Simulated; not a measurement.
# Be_Li in Li₆MgBr₈: formation energy and charge states

Be on a Li site (Be_Li) in Li₆MgBr₈ (Fm3̄m), in a supercell of 60 atoms, by r²SCAN, at geometries from PBEsol. Formation energies are given with chemical potentials of the pure elements. For Li that is the Li-rich limit. Other conditions shift all charge states alike, by an amount that depends on the compounds of Be too. The solid line is the lowest formation energy, dotted lines continue each charge state, and the slope is the charge.

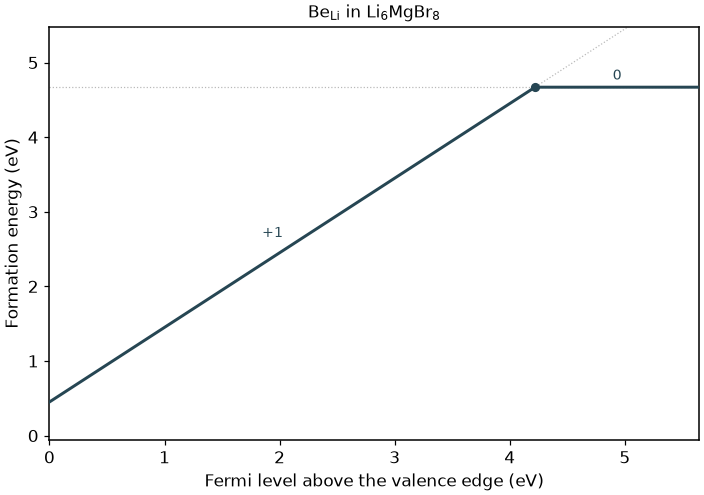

As the Fermi level rises through the gap, the lowest state goes +1 → 0. The transition level is ε(+1/0) = 4.22 eV above the valence edge.

Charge states from +1 to 0 were run. Charged states carry corrections for the periodic images and the potential's zero, of up to 0.22 eV. The gap is 5.65 eV in r²SCAN, as a rule still less than the measured one. Be is taken from the pure element. If one of its compounds is more stable under these conditions, the defect costs more, by the same amount in every charge state. The host's structure is taken as given; whether Li₆MgBr₈ has it at room conditions isn't tested.

Values given without a source come from calculations.

Measured cost of this study's runs, whether or not they are used above, all on 4 threads of Arm Neoverse V1, shared host:

| run | level | formula | atoms | charge | k-mesh | cutoff | wall time |
| --- | --- | --- | --- | --- | --- | --- | --- |
| SCF and fields at the nuclei | r2SCAN, spin-polarised | Li23Mg4BeBr32 | 60 | 0 | 1×1×1 | 500 eV | 2.3 min |
| SCF | r2SCAN | Li23Mg4BeBr32 | 60 | +1 | 1×1×1 | 500 eV | 41 s |
| SCF | r2SCAN | Li6MgBr8 | 60 | 0 | 1×1×1 | 500 eV | 23 s |
| SCF and bands | r2SCAN | Li6MgBr8 | 15 | 0 | 5×5×5 | 500 eV | 33 s |
| place-levels (post-processing) | r2SCAN | Li23Mg4BeBr32 | 60 | 0 | – | – | 0.2 s |

Each time is that of one step. Some steps read the files of earlier runs, which need not all be listed here.
